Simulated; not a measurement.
# The gap of BaS as spectra show it

BaS in the cubic space group Fm3̄m; a = 6.388 Å. Calculated with the RPBE functional (a plane-wave cutoff of 420 eV and 8 × 8 × 8 k-points); the density of states was taken on 14 × 14 × 14 k-points. Each shell's density of states is weighted with its atomic cross section and broadened (Gaussian of 0.2 eV, Lorentzian of 0.2 eV growing by 0.08 eV per eV of depth). The inverse spectrum is the broadened density of empty states without matrix elements.

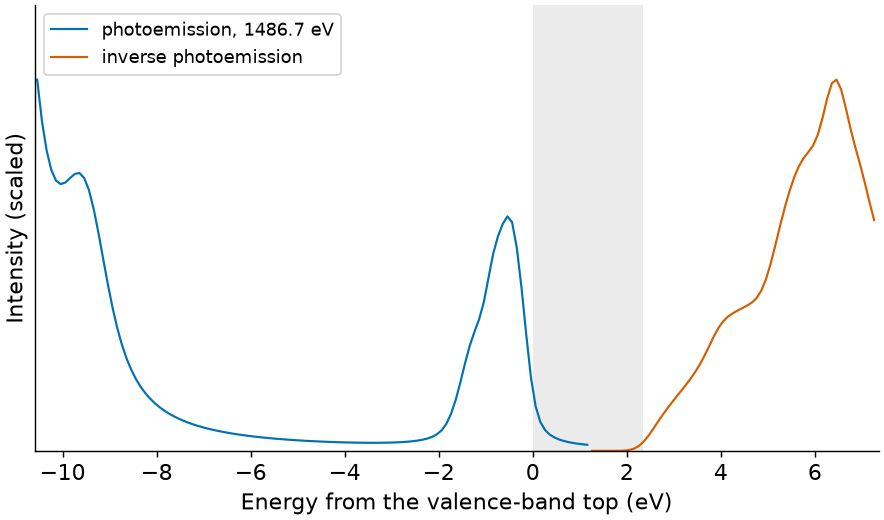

The levels leave a gap of 2.4 eV (shaded). Read at a tenth of each curve's maximum in the plot, the two spectra stand 2.7 eV apart: broadening carries the photoemission edge 0.1 eV into the gap and the inverse spectrum sets in 0.4 eV above the lowest empty state, since few states lie there. By the density of states the highest filled states are nearly all S 3p (92 %). Weighted with their cross sections, the filled states in the plot are a mix of S 3s (45 %) and S 3p (44 %).

RPBE as a rule gives too small a gap. Spin–orbit coupling is left out; it splits the Ba 5p level in two, over 1 eV apart.

Measured cost: 3.1 s on 2 threads of Intel Xeon Platinum 8488C (Sapphire Rapids), shared host (SCF, bands and DOS, RPBE, BaS, 2 atoms, k-mesh 8×8×8, cutoff 420 eV, dense mesh 14×14×14).
